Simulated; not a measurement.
# H on the O site in SrO: how the atoms around it move

H on the O site in SrO, a crystal with space group Fm3̄m: charge state +1, in a supercell of 54 atoms. The atoms were relaxed with r²SCAN.

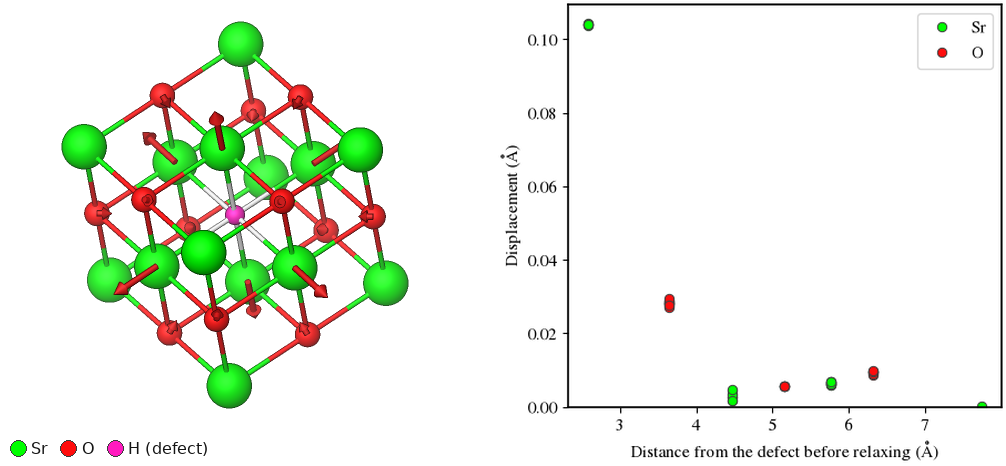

Left: the surroundings of the defect before relaxing, with arrows 14 times as long as the displacements. Right: how far each other atom moves.

The nearest neighbours of the H atom are six Sr. Their distance from it grows from 2.58 to 2.68 Å on average. The largest displacement of another atom is 0.10 Å; beyond 5.5 Å, half the shortest distance between a defect and its periodic image, no atom moves by more than 0.01 Å.

Cost of the run (relaxation of atoms, r2SCAN, Sr27HO26, 54 atoms, charge +1, k-mesh 1×1×1, cutoff 500 eV): 1.7 min of wall time on 4 threads of Arm Neoverse V2, shared host.
